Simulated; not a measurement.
**Run report: Ta$_{3}$O, geometry relaxation (part 1 of 2)**

Ta$_{3}$O (slab, 4 atoms in the cell), computed with DFT, PBEsol, plane waves, PAW, PAW set soft_1, no spin polarisation.

The structure derives from an entry of the Crystallography Open Database. The input holds or restrains some coordinates. Figures and captions count atoms from 1; the log counts them from 0 in places.

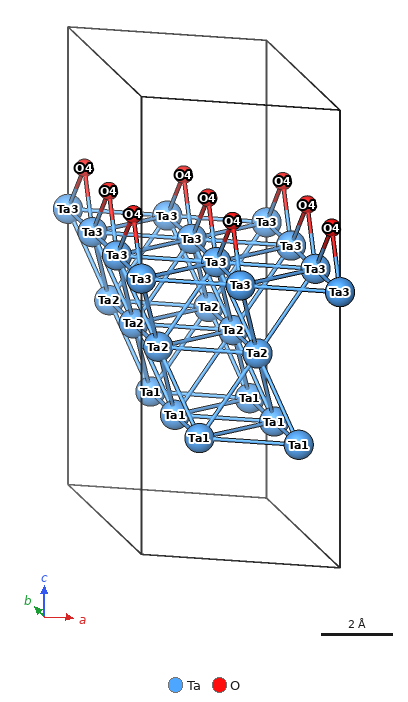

The structure as given in the input (ball-and-stick view of the 2 × 3 repeat of the cell, with the vacuum cut short, seen slightly off an axis; atoms are numbered from 1 in the order of the input).

**The input**
```yaml
crystal:
  lattice:
    - [2.9524503654, 0.0, 0.0]
    - [-1.4762251827, 2.5568970199, 0.0]
    - [0.0, 0.0, 20.2740341118]
  atoms:
    - { symbol: Ta, position: [0.6666666667, 0.3333333333, 0.1972966987] }
    - { symbol: Ta, position: [0.3333333333, 0.6666666667, 0.3150208171] }
    - { symbol: Ta, position: [0.0, 0.0, 0.4327719912] }
    - { symbol: O, position: [0.0, 0.3333333333, 0.5146501211] }
basis:
  xc_grid: 3
kpoints:
  mp_grid: { grid: [9, 9, 1] }
hamiltonian:
  xc: pbesol
  pseudopotentials: { kind: paw, paw: { folder: soft_1 } }
scf:
  occupations: { method: gaussian, width: 0.1 }
output:
  forces: true
  eigenvalues: true
relax:
  adjacent_minimum: "off"
  f_tol: 0.025
  max_steps: 16
  constraints: [{ sites: [0, 1, 2] }, { sites: [3], fix: xy }]
efield:
  axis: 3
  dipole_correction: true
  ramp_width: 0.04
```

Run on 1 thread of Arm Neoverse V2, 24 GiB of memory available, shared host.

Launch command:
```bash
dft run input.yaml --threads 1 --pin off --max-ram 3072MiB --backend cpu --events-out ev --progress --plain --runs-dir out
```

**Output**
```
Warning: [file] the record states the generating functional pbe (its physics header spells it `PBE`), which answers neither for hamiltonian.xc's functional nor for the pbesol family's — results may be inconsistent (PPs are generated against a specific XC)
Warning: [file] the record states the generating functional pbe (its physics header spells it `PBE`), which answers neither for hamiltonian.xc's functional nor for the pbesol family's — results may be inconsistent (PPs are generated against a specific XC)
Engine: dft, aarch64-unknown-linux-gnu
Pseudopotentials: kind: paw
Pseudopotential: Ta, paw, valence charge 13, recommended cutoff 420 eV (normal), [file]
Pseudopotential: O, paw, valence charge 6, recommended cutoff 420 eV (normal), [file]
Functional definition: PBEsol
  exchange = pbesol_x
  correlation = pbesol_c
Crystal: 4 atoms, lattice volume = 153.051 Å³
Basis set: ecut = 420 eV, 2923 PW (Γ), exchange–correlation on 60×60×432 points (27 copies of the dense FFT grid, shifted against one another)
Bands: 27, of which v1, the nominal top of the filled ones, is band 23 counted from 1 (22 counted from 0)
Symmetry: 1 space group operations
Space group: P1 (ITA 1), of the structure as read, at distance tolerance 5.3e-5 Å
k-points: 41 of 81 (time reversal used)
Non-local potential: Ta, projectors of the file, l = 0: 3, l = 1: 2, l = 2: 2, l = 3: 1
Non-local potential: O, projectors of the file, l = 0: 2, l = 1: 2, l = 2: 1
PAW form: soft (Blöchl's): semilocal exchange-correlation on the pseudo side does not see the compensation charge
PAW frozen core: Ta, regenerated for the run's functional, and the local potential with it (the file was generated under x = pbe(κ = 0.804, μ = 0.2195149727645171), c = pbe(β = 0.06672455060314922))
PAW frozen core: O, regenerated for the run's functional, and the local potential with it (the file was generated under x = pbe(κ = 0.804, μ = 0.2195149727645171), c = pbe(β = 0.06672455060314922))
PAW one-centre angular grid: Ta, 590 points (default); XC on 64 Gauss nodes
PAW one-centre angular grid: O, 110 points (default); XC on 64 Gauss nodes
Initial density: superposition of atomic densities (neutral atoms: chi_scale 0, normalization atom)
Initial wavefunctions: pseudopotential atomic-orbital guess
Functional: x = pbesol(κ = 0.804, μ = 0.12345679012345678), c = pbesol(β = 0.046)
SCF iter   1: F=—  HF=-29982.779084 eV  |F-HF|=—  |Δ(HF+E_count)|=         —  Δρ=6.68e-2  dr2=2.66e1  ethr=3.10e-3  p=-0.000 e·Å  D=-4.40e-6 V/Å  ΔV_dip=0.00 eV  dr2_dipole=1.13e1  V_vac-E_F(+/−)=7.40/7.40 eV  ⟨swp⟩=7.6  Hψ=5662  notcnv=0
efield: sawtooth ramp at fractional position 0.8360 (placed from the atoms, in the widest stretch of the axis that holds none; the zero of the levels goes with the place), width 0.0400; the density the first Hamiltonian is built on has a dipole p = -0.000 e·Å; the dipole correction subtracts the counter field D = -4.40e-6 V/Å, which shifts the + side's vacuum level by +0.00 eV against the − side's; the planar-averaged density in the ramp window peaks in size at 5.6e-6 e/Å³
preconditioner: auto → LDOS  [metal: Δε(μ)=0.035 eV  Ē_g=6.130 eV  σ=0.100 eV  W_gap=0.19  n_scr=14 (ndim 8)  ℏωp=13.8 eV  f_vac=0.513  D(μ)=3.44/eV (n_scr^D=12)  β→1.0]
SCF iter   2: F=—  HF=-29982.347387 eV  |F-HF|=—  |Δ(HF+E_count)|=   4.32e-1  Δρ=9.19e-2  dr2=4.84e1  ethr=3.10e-3  p=-0.272 e·Å  D=-3.22e-1 V/Å  ΔV_dip=6.53 eV  dr2_dipole=2.64e1  V_vac-E_F(+/−)=9.13/2.60 eV  ⟨swp⟩=4.2  Hψ=3187  notcnv=0
SCF iter   3: F=—  HF=-29980.342535 eV  |F-HF|=—  |Δ(HF+E_count)|=    2.00e0  Δρ=1.39e-2  dr2=7.06e-1  ethr=3.10e-3  p=-0.103 e·Å  D=-1.21e-1 V/Å  ΔV_dip=2.46 eV  dr2_dipole=1.96e-1  V_vac-E_F(+/−)=7.79/5.34 eV  ⟨swp⟩=4.0  Hψ=2772  notcnv=0  defer=3
SCF iter   4: F=—  HF=-29980.281884 eV  |F-HF|=—  |Δ(HF+E_count)|=   6.07e-2  Δρ=3.34e-3  dr2=3.04e-2  ethr=1.57e-3  p=-0.137 e·Å  D=-1.62e-1 V/Å  ΔV_dip=3.28 eV  dr2_dipole=2.43e-3  V_vac-E_F(+/−)=8.22/4.95 eV  ⟨swp⟩=2.0  Hψ=1516  notcnv=0  defer=3
SCF iter   5: F=—  HF=-29980.282402 eV  |F-HF|=—  |Δ(HF+E_count)|=   5.18e-4  Δρ=2.09e-3  dr2=2.06e-2  ethr=6.76e-5  p=-0.142 e·Å  D=-1.67e-1 V/Å  ΔV_dip=3.39 eV  dr2_dipole=8.15e-3  V_vac-E_F(+/−)=8.17/4.77 eV  ⟨swp⟩=2.7  Hψ=2014  notcnv=0  defer=3
SCF iter   6: F=—  HF=-29980.281418 eV  |F-HF|=—  |Δ(HF+E_count)|=   9.84e-4  Δρ=7.16e-4  dr2=2.76e-3  ethr=4.58e-5  p=-0.141 e·Å  D=-1.66e-1 V/Å  ΔV_dip=3.38 eV  dr2_dipole=2.40e-4  V_vac-E_F(+/−)=8.15/4.77 eV  ⟨swp⟩=1.0  Hψ=1105  notcnv=0  defer=3
SCF iter   7: F=—  HF=-29980.281379 eV  |F-HF|=—  |Δ(HF+E_count)|=   3.90e-5  Δρ=3.01e-4  dr2=2.87e-4  ethr=6.12e-6  p=-0.141 e·Å  D=-1.67e-1 V/Å  ΔV_dip=3.39 eV  dr2_dipole=4.00e-6  V_vac-E_F(+/−)=8.13/4.75 eV  ⟨swp⟩=2.1  Hψ=1369  notcnv=0  defer=2
SCF iter   8: F=—  HF=-29980.281374 eV  |F-HF|=—  |Δ(HF+E_count)|=   4.92e-6  Δρ=7.22e-5  dr2=4.20e-5  ethr=6.38e-7  p=-0.141 e·Å  D=-1.67e-1 V/Å  ΔV_dip=3.39 eV  dr2_dipole=1.86e-5  V_vac-E_F(+/−)=8.12/4.74 eV  ⟨swp⟩=2.2  Hψ=1580  notcnv=0  defer=2
SCF iter   9: F=-29980.281363 eV  HF=-29980.281372 eV  |F-HF|=9.18e-6  |Δ(HF+E_count)|=   1.99e-6  Δρ=4.59e-5  dr2=8.17e-6  ethr=3.47e-8  p=-0.141 e·Å  D=-1.67e-1 V/Å  ΔV_dip=3.39 eV  dr2_dipole=2.22e-6  V_vac-E_F(+/−)=8.13/4.74 eV  ⟨swp⟩=9.8  Hψ=5995  notcnv=0
SCF 1 converged in 9 iterations: F = -29980.281363 eV  dr2 = 8.17e-6
  greatest PAW one-centre occupation: 0.999 electrons in one spin orbital (limit 2), on the Ta atom at site 1 (counted from 0), in its partial waves of l = 0
relax step   1: F+E_penalty+E_count = -29980.28136300 eV  Δ(F+E_penalty+E_count) = +0.000e0 eV  max|allowed force component| = 4.496e0 eV/Å  Δτ_max = 0.0000 Å  (9 SCF iters, dr2 threshold 1.56e-5 eV, accepted)
Initial density: handed on by an earlier stage of this run
Initial wavefunctions: those handed on with the density
iter 1 solved again at ethr=4.24e-4 eV; its pass at ethr=3.10e-3 eV (dr2=1.91e-1 eV) is discarded
SCF iter   1: F=—  HF=-29980.846226 eV  |F-HF|=—  |Δ(HF+E_count)|=         —  Δρ=1.38e-2  dr2=1.89e-1  ethr=4.24e-4  p=-0.141 e·Å  D=-1.67e-1 V/Å  ΔV_dip=3.39 eV  dr2_dipole=3.03e-2  V_vac-E_F(+/−)=8.12/4.73 eV  ⟨swp⟩=1.8  Hψ=5133  notcnv=0  defer=2
efield: sawtooth ramp at fractional position 0.8360 (handed on by an earlier solve), width 0.0400; the density the first Hamiltonian is built on has a dipole p = -0.141 e·Å; the dipole correction subtracts the counter field D = -1.67e-1 V/Å, which shifts the + side's vacuum level by +3.39 eV against the − side's; the planar-averaged density in the ramp window peaks in size at 6.3e-6 e/Å³
preconditioner: auto → LDOS  [metal: Δε(μ)=0.011 eV  Ē_g=5.777 eV  σ=0.100 eV  W_gap=0.06  n_scr=14 (ndim 8)  ℏωp=13.8 eV  f_vac=0.531  D(μ)=3.27/eV (n_scr^D=12)  β→1.0]
SCF iter   2: F=—  HF=-29980.810607 eV  |F-HF|=—  |Δ(HF+E_count)|=   3.56e-2  Δρ=6.35e-3  dr2=8.13e-2  ethr=4.20e-4  p=-0.068 e·Å  D=-7.99e-2 V/Å  ΔV_dip=1.62 eV  dr2_dipole=5.10e-3  V_vac-E_F(+/−)=6.35/4.73 eV  ⟨swp⟩=3.0  Hψ=2504  notcnv=0  defer=2
SCF iter   3: F=—  HF=-29980.781951 eV  |F-HF|=—  |Δ(HF+E_count)|=   2.87e-2  Δρ=6.99e-4  dr2=1.07e-3  ethr=1.81e-4  p=-0.102 e·Å  D=-1.21e-1 V/Å  ΔV_dip=2.44 eV  dr2_dipole=2.45e-4  V_vac-E_F(+/−)=7.18/4.73 eV  ⟨swp⟩=3.0  Hψ=1927  notcnv=0  defer=2
SCF iter   4: F=—  HF=-29980.781797 eV  |F-HF|=—  |Δ(HF+E_count)|=   1.55e-4  Δρ=2.40e-4  dr2=1.09e-4  ethr=2.38e-6  p=-0.100 e·Å  D=-1.18e-1 V/Å  ΔV_dip=2.39 eV  dr2_dipole=9.95e-6  V_vac-E_F(+/−)=7.13/4.74 eV  ⟨swp⟩=2.8  Hψ=2016  notcnv=0  defer=2
SCF iter   5: F=-29980.781784 eV  HF=-29980.781783 eV  |F-HF|=1.27e-6  |Δ(HF+E_count)|=   1.34e-5  Δρ=4.59e-5  dr2=1.57e-6  ethr=2.22e-7  p=-0.100 e·Å  D=-1.18e-1 V/Å  ΔV_dip=2.39 eV  dr2_dipole=2.94e-9  V_vac-E_F(+/−)=7.13/4.73 eV  ⟨swp⟩=6.9  Hψ=5843  notcnv=0
SCF 2 converged in 5 iterations: F = -29980.781784 eV  dr2 = 1.57e-6
relax step   2: F+E_penalty+E_count = -29980.78178441 eV  Δ(F+E_penalty+E_count) = -5.004e-1 eV  max|allowed force component| = 2.619e-2 eV/Å  Δτ_max = 0.1950 Å  (5 SCF iters, dr2 threshold 1.00e-4 eV, accepted)
iter 1 solved again at ethr=3.50e-9 eV; its pass at ethr=3.10e-3 eV (dr2=1.57e-6 eV) is discarded
SCF iter   1: F=—  HF=-29980.781783 eV  |F-HF|=—  |Δ(HF+E_count)|=         —  Δρ=4.59e-5  dr2=1.57e-6  ethr=3.50e-9  p=-0.100 e·Å  D=-1.18e-1 V/Å  ΔV_dip=2.39 eV  dr2_dipole=2.89e-9  V_vac-E_F(+/−)=7.13/4.73 eV  ⟨swp⟩=1.0  Hψ=3199  notcnv=0
efield: sawtooth ramp at fractional position 0.8360 (handed on by an earlier solve), width 0.0400; the density the first Hamiltonian is built on has a dipole p = -0.100 e·Å; the dipole correction subtracts the counter field D = -1.18e-1 V/Å, which shifts the + side's vacuum level by +2.39 eV against the − side's; the planar-averaged density in the ramp window peaks in size at 5.6e-6 e/Å³
preconditioner: auto → LDOS  [metal: Δε(μ)=0.018 eV  Ē_g=5.796 eV  σ=0.100 eV  W_gap=0.10  n_scr=14 (ndim 8)  ℏωp=13.8 eV  f_vac=0.531  D(μ)=3.29/eV (n_scr^D=12)  β→1.0]
SCF iter   2: F=—  HF=-29980.781785 eV  |F-HF|=—  |Δ(HF+E_count)|=   1.67e-6  Δρ=2.03e-5  dr2=9.40e-7  ethr=3.50e-9  p=-0.100 e·Å  D=-1.18e-1 V/Å  ΔV_dip=2.39 eV  dr2_dipole=2.63e-8  V_vac-E_F(+/−)=7.13/4.73 eV  ⟨swp⟩=2.0  Hψ=2028  notcnv=0
SCF iter   3: F=—  HF=-29980.781785 eV  |F-HF|=—  |Δ(HF+E_count)|=   5.16e-8  Δρ=8.07e-6  dr2=1.13e-7  ethr=2.09e-9  p=-0.100 e·Å  D=-1.18e-1 V/Å  ΔV_dip=2.39 eV  dr2_dipole=8.08e-9  V_vac-E_F(+/−)=7.13/4.73 eV  ⟨swp⟩=2.6  Hψ=2059  notcnv=0
SCF iter   4: F=-29980.781785 eV  HF=-29980.781785 eV  |F-HF|=5.20e-9  |Δ(HF+E_count)|=   4.38e-8  Δρ=1.67e-6  dr2=4.71e-9  ethr=2.22e-10  p=-0.100 e·Å  D=-1.18e-1 V/Å  ΔV_dip=2.39 eV  dr2_dipole=8.70e-10  V_vac-E_F(+/−)=7.13/4.73 eV  ⟨swp⟩=5.4  Hψ=4015  notcnv=0
SCF 3 converged in 4 iterations: F = -29980.781785 eV  dr2 = 4.71e-9
relax step   3: F+E_penalty+E_count = -29980.78178481 eV  Δ(F+E_penalty+E_count) = -4.037e-7 eV  max|allowed force component| = 2.610e-2 eV/Å  Δτ_max = 0.0000 Å  (4 SCF iters, accepted)
SCF iter   1: F=—  HF=-29980.781797 eV  |F-HF|=—  |Δ(HF+E_count)|=         —  Δρ=6.52e-5  dr2=9.24e-6  ethr=9.03e-8  p=-0.100 e·Å  D=-1.18e-1 V/Å  ΔV_dip=2.39 eV  dr2_dipole=2.98e-6  V_vac-E_F(+/−)=7.13/4.73 eV  ⟨swp⟩=2.0  Hψ=2537  notcnv=0
efield: sawtooth ramp at fractional position 0.8360 (handed on by an earlier solve), width 0.0400; the density the first Hamiltonian is built on has a dipole p = -0.100 e·Å; the dipole correction subtracts the counter field D = -1.18e-1 V/Å, which shifts the + side's vacuum level by +2.39 eV against the − side's; the planar-averaged density in the ramp window peaks in size at 5.8e-6 e/Å³
preconditioner: auto → LDOS  [metal: Δε(μ)=0.018 eV  Ē_g=5.798 eV  σ=0.100 eV  W_gap=0.10  n_scr=14 (ndim 8)  ℏωp=13.8 eV  f_vac=0.531  D(μ)=3.29/eV (n_scr^D=12)  β→1.0]
SCF iter   2: F=—  HF=-29980.781796 eV  |F-HF|=—  |Δ(HF+E_count)|=   1.38e-6  Δρ=3.27e-5  dr2=4.74e-6  ethr=2.05e-8  p=-0.099 e·Å  D=-1.17e-1 V/Å  ΔV_dip=2.38 eV  dr2_dipole=6.20e-7  V_vac-E_F(+/−)=7.12/4.73 eV  ⟨swp⟩=3.1  Hψ=2214  notcnv=0
SCF iter   3: F=—  HF=-29980.781795 eV  |F-HF|=—  |Δ(HF+E_count)|=   9.08e-7  Δρ=6.54e-6  dr2=1.21e-7  ethr=1.05e-8  p=-0.100 e·Å  D=-1.18e-1 V/Å  ΔV_dip=2.39 eV  dr2_dipole=1.17e-8  V_vac-E_F(+/−)=7.12/4.73 eV  ⟨swp⟩=2.0  Hψ=1520  notcnv=0
SCF iter   4: F=-29980.781795 eV  HF=-29980.781795 eV  |F-HF|=6.69e-10  |Δ(HF+E_count)|=   6.51e-9  Δρ=1.93e-6  dr2=5.77e-9  ethr=2.22e-10  p=-0.100 e·Å  D=-1.18e-1 V/Å  ΔV_dip=2.39 eV  dr2_dipole=2.65e-11  V_vac-E_F(+/−)=7.12/4.73 eV  ⟨swp⟩=6.6  Hψ=4868  notcnv=0
SCF 4 converged in 4 iterations: F = -29980.781795 eV  dr2 = 5.77e-9
relax step   4: F+E_penalty+E_count = -29980.78179488 eV  Δ(F+E_penalty+E_count) = -1.007e-5 eV  max|allowed force component| = 3.840e-3 eV/Å  Δτ_max = 0.0009 Å  (4 SCF iters, accepted)
```

Run time: the run behind this (4 atoms in its input) took 71 s (wall time) on one thread of Arm Neoverse V2. The machine was shared, so the time is rough. The program was a development build.
